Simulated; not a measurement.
# ScCuO2: symmetry broken, then relaxed, part 3 of 3

Aim: for ScCuO2, break the symmetry and see whether a relaxation comes back and disturb the structure and relax it again.

DFT PBE+U, scalar-relativistic, plane waves, PAW. The steps go on from the part before.

### Step 8. The undisturbed cell

Input file input.yaml:

```yaml
crystal:
  lattice:
    - [3.2374856388, 5.6074896152, 0.0]
    - [6.4749712776, 0.0, 0.0]
    - [3.2374856388, 1.869163205, -5.7678498846]
  atoms:
    - { symbol: Sc, position: [0.5, 0.5, 0.5] }
    - { symbol: Sc, position: [0.5, 0.0, 0.5] }
    - { symbol: Sc, position: [0.0, 0.5, 0.5] }
    - { symbol: Sc, position: [0.0, 0.0, 0.5] }
    - { symbol: Cu, position: [0.0, 0.0, 1.0] }
    - { symbol: Cu, position: [0.0, 0.5, 1.0] }
    - { symbol: Cu, position: [0.5, 0.0, 0.0] }
    - { symbol: Cu, position: [0.5, 0.5, 0.0] }
    - { symbol: O, position: [0.1076808197, 0.1076808197, 0.6769575408] }
    - { symbol: O, position: [0.1076808197, 0.6076808197, 0.6769575408] }
    - { symbol: O, position: [0.6076808197, 0.1076808197, 0.6769575408] }
    - { symbol: O, position: [0.6076808197, 0.6076808197, 0.6769575408] }
    - { symbol: O, position: [0.8923191803, 0.8923191803, 0.3230424592] }
    - { symbol: O, position: [0.8923191803, 0.3923191803, 0.3230424592] }
    - { symbol: O, position: [0.3923191803, 0.8923191803, 0.3230424592] }
    - { symbol: O, position: [0.3923191803, 0.3923191803, 0.3230424592] }
basis:
  ecutwfc: 420
kpoints:
  mp_grid: { grid: [6, 6, 4] }
hamiltonian:
  xc: pbe
  hubbard: { sites: [{ species: Cu, l: d, u_eff: 4.0 }] }
scf:
  occupations: { method: gaussian, width: 0.05 }
output:
  forces: true
  stress: true
  eigenvalues: true
```

Command:

```console
$ dft run input.yaml --threads 2 --pin off --max-ram 5120MiB --backend cpu --events-out ev --progress --plain --runs-dir out
```

Output:

```text
Warning: crystal.symmetry: narrowed to the stabiliser of the k-point mesh — unitary ops 48 → 16; excluded 32 operations that carry a point of the 6×6×4 mesh (shift [0, 0, 0]) off the mesh (the run samples exactly the mesh kpoints.mp_grid names, as under crystal.symmetry.detect: false, and its converged state has the mesh's symmetry, not the crystal's; ε∞, the Born charges and the force constants of a linear response (`dielectric:` by the response, `phonons.method: dfpt`) are averaged over those of the crystal's operations that the state keeps within a tolerance, where `mesh_tensors`, `unaveraged_element` or `gamma_mean_max_change_ev_ang2` stands beside them; a row that `dielectric.field_direction` solves alone is averaged likewise, with nothing beside; a Γ-centred mesh of equal divisions is mapped onto itself by every operation and keeps the whole group, as does a half-shifted one under kpoints.further_shifts: images)
Warning: RAYON_NUM_THREADS=2 ignored (pool sized by the plan → 2); use --threads N
Sc: projections on atomic orbitals take those of the free atom [Ne] 3s2 3p6 3d1 4s2, of charge +0.00 (hamiltonian.pseudopotentials.projection_atoms); the dataset's partial waves leave at most 3.7e-7 of an orbital's norm unspanned inside its sphere
Cu: projections on atomic orbitals take those of the free atom [Ne] 3s2 3p6 3d10 4s1, of charge +0.00 (hamiltonian.pseudopotentials.projection_atoms); the dataset's partial waves leave at most 2.0e-6 of an orbital's norm unspanned inside its sphere
O: projections on atomic orbitals take those of the free atom [He] 2s2 2p4, of charge +0.00 (hamiltonian.pseudopotentials.projection_atoms); the dataset's partial waves leave at most 1.9e-8 of an orbital's norm unspanned inside its sphere
Engine: dft, aarch64-unknown-linux-gnu
Pseudopotentials: kind: paw
Pseudopotential: Sc, paw, valence charge 11, recommended cutoff 420 eV (normal), Sc.paw
Pseudopotential: Cu, paw, valence charge 19, recommended cutoff 420 eV (normal), Cu.paw
Pseudopotential: O, paw, valence charge 6, recommended cutoff 420 eV (normal), O.paw
Functional definition: PBE
  parameter kappa = 0.804
  parameter beta = 0.06672455060314922
  exchange = pbe_x(kappa = kappa, mu = beta*pi^2/3)
  correlation = pbe_c(beta = beta)
Crystal: 16 atoms, lattice volume = 209.421 Å³
Basis set: ecut = 420 eV, 4117 PW (Γ), exchange–correlation on 90×90×96 points (8 copies of the dense FFT grid, shifted against one another)
Bands: 101, of which v1, the nominal top of the filled ones, is band 84 counted from 1 (83 counted from 0)
Symmetry: 16 space group operations
k-points: 47 of 144
Non-local potential: Sc, projectors of the file, l = 0: 3, l = 1: 2, l = 2: 3, l = 3: 1
Non-local potential: Cu, projectors of the file, l = 0: 3, l = 1: 2, l = 2: 3, l = 3: 1
Non-local potential: O, projectors of the file, l = 0: 2, l = 1: 2, l = 2: 1
PAW form: soft (Blöchl's): semilocal exchange-correlation on the pseudo side does not see the compensation charge
PAW one-centre angular grid: Sc, 590 points (default); XC on 64 Gauss nodes
PAW one-centre angular grid: Cu, 590 points (default); XC on 64 Gauss nodes
PAW one-centre angular grid: O, 110 points (default); XC on 64 Gauss nodes
Initial density: superposition of atomic densities (chi_scale 0.1, normalization cell, long waves of neutral atoms under a Hubbard term (reshape's long-wave potential 0.16 eV rms, cloud 2.36 Å wide))
Initial wavefunctions: pseudopotential atomic-orbital guess
Functional: x = pbe(κ = 0.804, μ = 0.2195149727645171), c = pbe(β = 0.06672455060314922)
SCF iter   1: F=—  HF=-39599.736305 eV  |F-HF|=—  |Δ(HF+E_count)|=         —  Δρ=5.76e-2  dr2=5.50e0  ethr=3.10e-3  ⟨swp⟩=5.4  Hψ=14381  notcnv=0
preconditioner: auto → Resta (q_TF=auto, 2.630 Å⁻¹)  ε∞=5.8  [insulator: Δε(μ)=3.191 eV  Ē_g=13.282 eV  σ=0.050 eV  W_gap=1.00  n_scr=58 (ndim 8)  ℏωp=29.0 eV  f_vac=0.000  D(μ)=0.00/eV (n_scr^D=0)  ε∞_Penn≈5.8]
SCF iter   2: F=—  HF=-39599.384573 eV  |F-HF|=—  |Δ(HF+E_count)|=   3.52e-1  Δρ=4.09e-2  dr2=2.24e0  ethr=3.10e-3  ⟨swp⟩=2.0  Hψ=7525  notcnv=0  defer=554
SCF iter   3: F=—  HF=-39599.320791 eV  |F-HF|=—  |Δ(HF+E_count)|=   6.38e-2  Δρ=2.04e-2  dr2=7.10e-1  ethr=1.33e-3  ⟨swp⟩=2.6  Hψ=9299  notcnv=0  defer=526
SCF iter   4: F=—  HF=-39599.358858 eV  |F-HF|=—  |Δ(HF+E_count)|=   3.81e-2  Δρ=9.53e-3  dr2=1.17e-1  ethr=4.22e-4  ⟨swp⟩=2.1  Hψ=6823  notcnv=0  defer=527
SCF iter   5: F=—  HF=-39599.392349 eV  |F-HF|=—  |Δ(HF+E_count)|=   3.35e-2  Δρ=3.70e-3  dr2=2.79e-2  ethr=6.94e-5  ⟨swp⟩=2.2  Hψ=7288  notcnv=0  defer=532
SCF iter   6: F=—  HF=-39599.395621 eV  |F-HF|=—  |Δ(HF+E_count)|=   3.27e-3  Δρ=9.40e-4  dr2=1.63e-3  ethr=1.66e-5  ⟨swp⟩=2.0  Hψ=6770  notcnv=0  defer=532
SCF iter   7: F=—  HF=-39599.397604 eV  |F-HF|=—  |Δ(HF+E_count)|=   1.98e-3  Δρ=7.24e-4  dr2=9.41e-4  ethr=9.73e-7  ⟨swp⟩=2.0  Hψ=6308  notcnv=0  defer=532
SCF iter   8: F=—  HF=-39599.397896 eV  |F-HF|=—  |Δ(HF+E_count)|=   2.92e-4  Δρ=1.21e-4  dr2=1.85e-5  ethr=5.60e-7  ⟨swp⟩=2.0  Hψ=6263  notcnv=0  defer=532
SCF iter   9: F=—  HF=-39599.397966 eV  |F-HF|=—  |Δ(HF+E_count)|=   6.95e-5  Δρ=2.89e-5  dr2=1.38e-6  ethr=1.10e-8  ⟨swp⟩=2.0  Hψ=6561  notcnv=0  defer=532
SCF iter  10: F=-39599.397967 eV  HF=-39599.397967 eV  |F-HF|=2.97e-8  |Δ(HF+E_count)|=   7.52e-7  Δρ=3.84e-6  dr2=4.09e-8  ethr=5.95e-11  ⟨swp⟩=9.1  Hψ=21442  notcnv=0
SCF 1 converged in 10 iterations: F = -39599.397967 eV  dr2 = 4.09e-8
SCF converged after 10 iterations
Free energy (F): -39599.397967 eV
Harris-Foulkes:  -39599.397967 eV  (|F-HF|=2.97e-8)
Internal energy: -39599.397967 eV  (E = F + TS)
E sigma→0 (E₀):  -39599.397967 eV
Fermi energy:    9.834083 eV
--- Per-component energies (eV) ---
  E_band       = -2609.716849
  E_kinetic    = 3654.494966
  E_local      = -26642.084566  (includes V_loc(G=0)·N_el)
  E_nonlocal   = 2297.480600
  E_hartree    = 11247.240663
  E_xc         = -1365.734454
  E_vxc        = -1731.657075  (∫ρ·V_xc dr)
  E_hubbard    = 1.866467  (on-site DFT+U / exact-exchange correction)
  E_vhub       = -74.185600  (the Hubbard potential's part of the band-sum identity)
  E_paw        = -11765.517998  (= ΣΔE_a)
  E_vpaw       = -2608.266823  (= ΣTr[D̂ρ^β])
  E_aug_tail   = 0.020841  (compensation charges beyond the density's cutoff)
  E_ewald      = -17027.164487
  E_smearing   = -0.000000  (= −TS)
  E_closure    = -0.000000  (closes the sum)
  Σ components = -39599.397967   (vs F -39599.397967, Δ=0.00e0)
--- Forces (eV/Å), atoms counted from 1 ---
  atom   1  Sc    -0.00000000     0.00000000    -0.00000000
  atom   2  Sc    -0.00000000    -0.00000000    -0.00000000
  atom   3  Sc     0.00000000    -0.00000000    -0.00000000
  atom   4  Sc     0.00000000    -0.00000000    -0.00000000
  atom   5  Cu    -0.00000000     0.00000000     0.00000000
  atom   6  Cu     0.00000000     0.00000000    -0.00000000
  atom   7  Cu    -0.00000000     0.00000000    -0.00000000
  atom   8  Cu    -0.00000000    -0.00000000    -0.00000000
  atom   9  O     -0.00001836    -0.00001060     0.00284999
  atom  10  O     -0.00001836    -0.00001060     0.00284999
  atom  11  O     -0.00001836    -0.00001060     0.00284999
  atom  12  O     -0.00001836    -0.00001060     0.00284999
  atom  13  O      0.00001836     0.00001060    -0.00284999
  atom  14  O      0.00001836     0.00001060    -0.00284999
  atom  15  O      0.00001836     0.00001060    -0.00284999
  atom  16  O      0.00001836     0.00001060    -0.00284999
  max |Σ_I F_I| component: 4.34e-19 eV/Å
--- Stress (GPa, compression-positive) ---
        0.004986       0.000079      -0.000173
        0.000079       0.004895      -0.000100
       -0.000173      -0.000100       0.001337
  P = ⅓ Tr σ = 0.0037 GPa (0.037 kbar)
--- Band table (eV; the first three rows and the last of 47) ---
  k-point 0: bands = ["-101.5037", "-101.5036", "-101.5036", "-101.5036", "-58.9954", "-58.9951", "-58.9951", "-58.9951", "-58.8727", "-58.8727", "-58.8727", "-58.8700", "-58.8700", "-58.8700", "-58.8690", "-58.8690", "-39.7457", "-39.6889", "-39.6889", "-39.6889", "-18.7501", "-18.7501", "-18.7501", "-18.5178", "-18.3582", "-18.3582", "-18.3582", "-18.2727", "-18.2727", "-18.2727", "-18.1742", "-18.1742", "-9.4400", "-8.9267", "-8.9267", "-8.9267", "-8.1866", "-8.1706", "-8.1706", "-8.1706", "2.6545", "3.1673", "3.1673", "3.1673", "4.1768", "4.1768", "4.1768", "4.5790", "4.5790", "4.8597", "4.8597", "4.8597", "4.9247", "4.9247", "4.9247", "5.7464", "5.8547", "5.8547", "5.8547", "6.0609", "6.0656", "6.0656", "6.0656", "6.2663", "6.2663", "6.3209", "6.3209", "6.3209", "6.7037", "6.7037", "6.7037", "6.9340", "6.9340", "6.9451", "6.9451", "6.9451", "7.0625", "7.0625", "7.2153", "7.2153", "7.2153", "8.2173", "8.2173", "8.2173", "11.2739", "12.1321", "12.1321", "12.1321", "12.4384", "12.4385", "12.5975", "12.5975", "12.5975", "13.0950", "13.0950", "13.0950", "13.2582", "13.5189", "13.5189", "13.5189", "14.3172"]
  k-point 1: bands = ["-101.5037", "-101.5036", "-101.5036", "-101.5036", "-58.9954", "-58.9951", "-58.9951", "-58.9951", "-58.8727", "-58.8727", "-58.8727", "-58.8700", "-58.8700", "-58.8700", "-58.8690", "-58.8690", "-39.7454", "-39.6886", "-39.6886", "-39.6886", "-18.7512", "-18.7512", "-18.7512", "-18.5191", "-18.3586", "-18.3586", "-18.3586", "-18.2727", "-18.2727", "-18.2727", "-18.1742", "-18.1742", "-9.3605", "-8.8505", "-8.8505", "-8.8505", "-8.2911", "-8.2568", "-8.2568", "-8.2568", "3.0506", "3.3790", "3.3790", "3.3790", "4.0011", "4.0011", "4.0011", "4.7315", "4.7315", "4.9919", "4.9919", "4.9919", "5.0893", "5.0893", "5.0893", "5.3906", "5.4563", "5.4563", "5.4563", "5.7699", "5.8673", "5.8673", "5.8673", "5.9638", "5.9638", "5.9638", "6.1438", "6.1438", "6.2672", "6.2672", "6.7039", "6.7039", "6.7039", "7.4113", "7.4113", "7.4113", "7.4627", "7.4627", "7.4627", "7.7574", "7.7574", "8.2507", "8.2507", "8.2507", "11.6469", "11.6469", "11.6469", "11.9339", "12.4277", "12.4277", "12.7468", "12.7468", "12.7468", "13.0823", "13.4734", "13.4734", "13.4734", "13.5157", "13.5157", "13.5157", "14.4923"]
  k-point 2: bands = ["-101.5036", "-101.5036", "-101.5036", "-101.5036", "-58.9954", "-58.9951", "-58.9951", "-58.9951", "-58.8727", "-58.8727", "-58.8727", "-58.8700", "-58.8700", "-58.8700", "-58.8690", "-58.8690", "-39.7451", "-39.6883", "-39.6883", "-39.6883", "-18.7524", "-18.7524", "-18.7524", "-18.5204", "-18.3590", "-18.3590", "-18.3590", "-18.2728", "-18.2728", "-18.2728", "-18.1742", "-18.1742", "-9.2630", "-8.7419", "-8.7419", "-8.7419", "-8.4130", "-8.3752", "-8.3752", "-8.3752", "3.7853", "3.7853", "3.7853", "3.8073", "3.8073", "3.8073", "3.9291", "4.2886", "4.6536", "4.6536", "4.6536", "4.9984", "4.9984", "5.2617", "5.2617", "5.2617", "5.5241", "5.5241", "5.5241", "5.5412", "5.5412", "5.5412", "5.6214", "5.6214", "5.7927", "5.8665", "5.8665", "5.8665", "6.2682", "6.2682", "6.7039", "6.7039", "6.7039", "7.5366", "7.5366", "7.5366", "7.6379", "7.6379", "7.6379", "8.0721", "8.0721", "8.3873", "8.3873", "8.3873", "11.3537", "11.3537", "11.3537", "12.4162", "12.4162", "12.7320", "12.7580", "12.7580", "12.7580", "12.9135", "13.5123", "13.5123", "13.5123", "13.8405", "13.8405", "13.8405", "14.9167"]
  k-point 46: bands = ["-101.5034", "-101.5034", "-101.5033", "-101.5033", "-58.9953", "-58.9953", "-58.9951", "-58.9951", "-58.8721", "-58.8721", "-58.8709", "-58.8709", "-58.8708", "-58.8708", "-58.8695", "-58.8695", "-39.7172", "-39.7172", "-39.6887", "-39.6887", "-18.6325", "-18.6325", "-18.4835", "-18.4835", "-18.4299", "-18.4299", "-18.4091", "-18.4091", "-18.3512", "-18.3512", "-18.2237", "-18.2237", "-8.9838", "-8.9838", "-8.7001", "-8.7001", "-8.4007", "-8.4007", "-8.3860", "-8.3860", "3.1737", "3.1737", "3.6431", "3.6431", "4.0338", "4.0338", "4.2582", "4.2582", "4.7743", "4.7743", "4.8502", "4.8502", "5.1534", "5.1534", "5.2592", "5.2592", "5.2956", "5.2956", "5.5585", "5.5585", "5.9881", "5.9881", "6.1121", "6.1121", "6.2418", "6.2418", "6.3955", "6.3955", "6.5254", "6.5254", "6.5780", "6.5780", "6.9947", "6.9947", "7.1730", "7.1730", "7.1824", "7.1824", "7.3662", "7.3662", "7.5217", "7.5217", "8.2731", "8.2731", "11.8585", "11.8585", "12.1911", "12.1911", "12.3896", "12.3896", "12.4101", "12.4101", "13.0559", "13.0559", "13.1329", "13.1329", "13.2819", "13.2819", "13.3548", "13.3548", "14.8618"]
Occupation matrices written to <dir>
```

It took 50 s on 2 threads of Arm Neoverse V1, shared host; peak memory 1.6 GiB.

The cell is repeated 4 times, 16 atoms in all. Reference values: F = -39599.3980 eV; pressure 0.00 GPa; largest force 0.003 eV/Å; gap on the mesh 2.88 eV.

### Step 9. Breaking the symmetry

Cell sheared at random, sigma 0.1, atoms nudged by 0.01 Å. Displacements in the unstrained cell, with the mean shift removed:

```
atom  ux (Å)  uy (Å)  uz (Å)
 Sc1   0.003  -0.002  -0.008
 Sc2  -0.018  -0.006  -0.002
 Sc3   0.000  -0.024   0.016
 Sc4   0.003   0.005   0.018
 Cu5   0.013   0.012   0.001
 Cu6   0.006  -0.010   0.022
 Cu7  -0.001   0.005   0.003
 Cu8   0.001  -0.015  -0.012
  O9  -0.009   0.006   0.002
 O10   0.005   0.009  -0.004
 O11  -0.009   0.002  -0.016
 O12  -0.001   0.013  -0.001
 O13   0.005   0.000  -0.007
 O14  -0.004   0.004  -0.003
 O15   0.005  -0.006  -0.013
 O16   0.002   0.007   0.002
```

Strain (xx, yy, zz, yz, xz, xy; engineering shear): (0.0664, -0.0452, -0.0212, 0.2569, -0.0597, 0.0694).

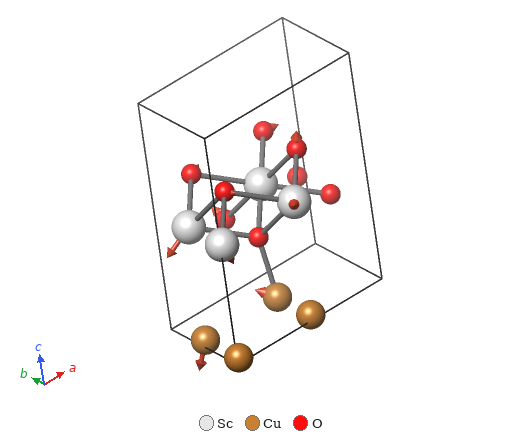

The displacements as arrows, enlarged. Each atom of the cell is drawn once.

### Step 10. Single point of the disturbed structure

Input file input.yaml:

```yaml
crystal:
  lattice:
    - [3.6471515063, 5.4662569474, 0.6236511176]
    - [6.9048615119, 0.2248441552, -0.1931881991]
    - [3.6894280935, 1.1561912601, -5.5023282856]
  atoms:
    - { symbol: Sc, position: [0.4991349852, 0.500225978, 0.5013757554] }
    - { symbol: Sc, position: [0.4989076238, -0.0024430028, 0.5003179573] }
    - { symbol: Sc, position: [-0.0032426341, 0.5030608483, 0.4971482841] }
    - { symbol: Sc, position: [0.001923147, 0.0010076106, 0.4968676073] }
    - { symbol: Cu, position: [0.0021600224, 0.000976419, 0.9998073307] }
    - { symbol: Cu, position: [-0.0005427991, 0.5031598071, 0.9961266269] }
    - { symbol: Cu, position: [0.5010689214, -0.0003851696, -0.0005216412] }
    - { symbol: Cu, position: [0.4966849003, 0.5007877035, 0.0020146598] }
    - { symbol: O, position: [0.1089415896, 0.1058762177, 0.6766001339] }
    - { symbol: O, position: [0.1090626187, 0.6073972096, 0.6776283937] }
    - { symbol: O, position: [0.6071262564, 0.1051884848, 0.6796748751] }
    - { symbol: O, position: [0.6099423986, 0.6063531462, 0.6771153417] }
    - { symbol: O, position: [0.8919399407, 0.8926007518, 0.3242573147] }
    - { symbol: O, position: [0.8927764252, 0.3911282613, 0.3235988283] }
    - { symbol: O, position: [0.3904771796, 0.8929127313, 0.3252495275] }
    - { symbol: O, position: [0.3936394244, 0.3921530033, 0.3227390048] }
basis:
  ecutwfc: 420
kpoints:
  mp_grid: { grid: [6, 6, 4] }
hamiltonian:
  xc: pbe
  hubbard: { sites: [{ species: Cu, l: d, u_eff: 4.0 }] }
scf:
  occupations: { method: gaussian, width: 0.05 }
output:
  forces: true
  stress: true
  eigenvalues: true
```

Command:

```console
$ dft run input.yaml --threads 2 --pin off --max-ram 5120MiB --backend cpu --events-out ev --progress --plain --runs-dir out
```

Output, shortened:

```text
Warning: RAYON_NUM_THREADS=2 ignored (pool sized by the plan → 2); use --threads N
Sc: projections on atomic orbitals take those of the free atom [Ne] 3s2 3p6 3d1 4s2, of charge +0.00 (hamiltonian.pseudopotentials.projection_atoms); the dataset's partial waves leave at most 3.7e-7 of an orbital's norm unspanned inside its sphere
[...]
  atom   5  Cu    -0.03699326    -0.01610551    -0.07274828
  atom   6  Cu     0.00527908    -0.04222959    -0.52010494
  atom   7  Cu     0.00197759    -0.05781509    -0.39952084
  atom   8  Cu    -0.00089404     0.06740821     0.40432946
[...]
--- Stress (GPa, compression-positive) ---
        0.210858      -7.225143       5.046015
       -7.225143       5.642476     -14.366295
        5.046015     -14.366295      10.245541
  P = ⅓ Tr σ = 5.3663 GPa (53.663 kbar)
--- Band table (eV; the first three rows and the last of 76) ---
[...]
Occupation matrices written to <dir>
```

It took 2.5 min on 2 threads of Arm Neoverse V1, shared host; peak memory 2 GiB.

### Step 11. Summary of results

This closing draws on all 3 parts. Changes of volume or cell count from the first structure of part 1.

```
                                                                           quantity                                    value
                    cost of the disturbance (symmetry broken, then relaxed, step 4)                          3040.6 meV/atom
  end of the relaxation, from the reference (symmetry broken, then relaxed, step 4)                            +0.0 meV/atom
                          final space group (symmetry broken, then relaxed, step 4)  R-3m (tolerance 0.05 Å; reference R-3m)
                              volume change (symmetry broken, then relaxed, step 4)                                  +0.00 %
step 3, run with eigensolver.kind davidson, lower_state_search off (against step 2)                             0.0 meV/atom
                            step 6, run with symmetry.detect false (against step 5)                             0.0 meV/atom
```

**Reading.** Symmetry broken, then relaxed, step 4: the relaxation returns to the undisturbed structure, within 1.5 meV/atom: a sign of a true local minimum against this disturbance. The final runs have no spin polarisation, so no magnetic state was tried and one may lie lower. Where forces pass 15 eV/Å atoms stand far too close, the PAW spheres overlap strongly and those numbers are rough.
